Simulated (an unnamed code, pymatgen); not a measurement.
# Which functional gets the lattice constants of Mo right?

Mo in the cubic space group Im3̄m, with a = 3.147 Å, as measured (doi:10.1021/cm0624116). The cell and the atoms were relaxed at zero pressure with eight functionals in the unnamed code.

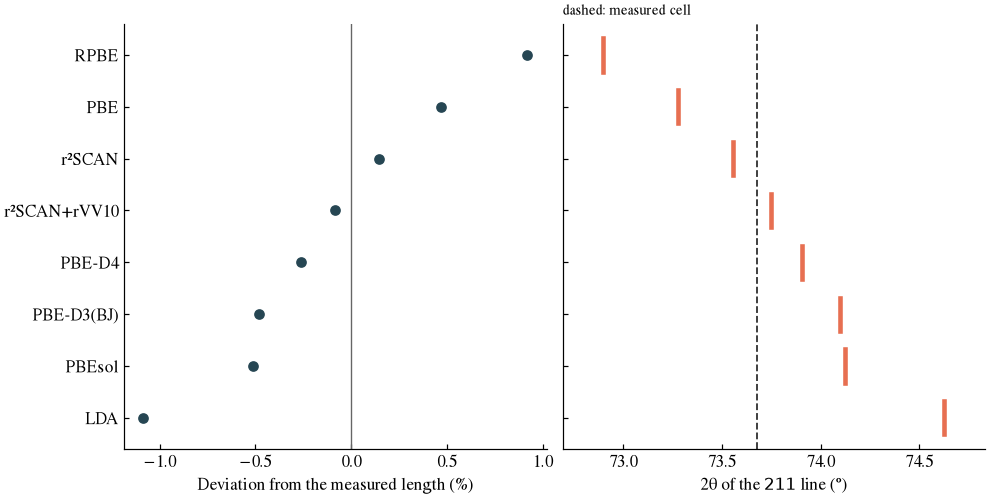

r²SCAN+rVV10 comes closest to the measured volume (−0.2 %); LDA gives the smallest cell (−3.2 %) and RPBE the largest (+2.8 %). LDA, PBEsol and PBE follow in their usual order: LDA binds most strongly, PBE least. The dispersion correction in PBE-D3(BJ) makes the cell's volume 2.8 % smaller than with PBE alone. In a powder pattern that matters: with Cu Kα₁ radiation (1.5406 Å) the (211) line stands at 73.68° for the measured cell and between 72.90° and 74.63° for the computed ones, a smaller cell giving the larger angle. The computed cells leave out thermal expansion and zero-point motion, which usually make a real cell slightly larger; the temperature of the measurement isn't recorded.

| functional | a (Å) | volume (%) |
| --- | --- | --- |
| measured | 3.147 |  |
| LDA | 3.113 | −3.2 |
| PBEsol | 3.131 | −1.5 |
| PBE-D3(BJ) | 3.132 | −1.4 |
| PBE-D4 | 3.139 | −0.8 |
| r²SCAN+rVV10 | 3.144 | −0.2 |
| r²SCAN | 3.151 | +0.4 |
| PBE | 3.162 | +1.4 |
| RPBE | 3.176 | +2.8 |

What the underlying runs cost (Mo), all on 4 threads of Intel Xeon 6975P-C (Granite Rapids), shared host:

| program | run | level | atoms | k-mesh | cutoff | wall time |
| --- | --- | --- | --- | --- | --- | --- |
| pymatgen | X-ray powder pattern | – | – | – | – | 1.7 s |
| unnamed code | cell relaxation | PBE | 1 | 15×15×15 | 420 eV | 1.1 s |
| unnamed code | cell relaxation | LDA | 1 | 15×15×15 | 420 eV | 1.1 s |
| unnamed code | cell relaxation | PBEsol | 1 | 15×15×15 | 420 eV | 1 s |
| unnamed code | cell relaxation | PBE-D3(BJ) | 1 | 15×15×15 | 420 eV | 1.1 s |
| unnamed code | cell relaxation | PBE-D4 | 1 | 15×15×15 | 420 eV | 1.4 s |
| unnamed code | cell relaxation | RPBE | 1 | 15×15×15 | 420 eV | 1.1 s |
| unnamed code | cell relaxation | r2SCAN | 1 | 15×15×15 | 500 eV | 1.7 s |
| unnamed code | cell relaxation | r2SCAN+rVV10 | 1 | 15×15×15 | 500 eV | 2.4 s |
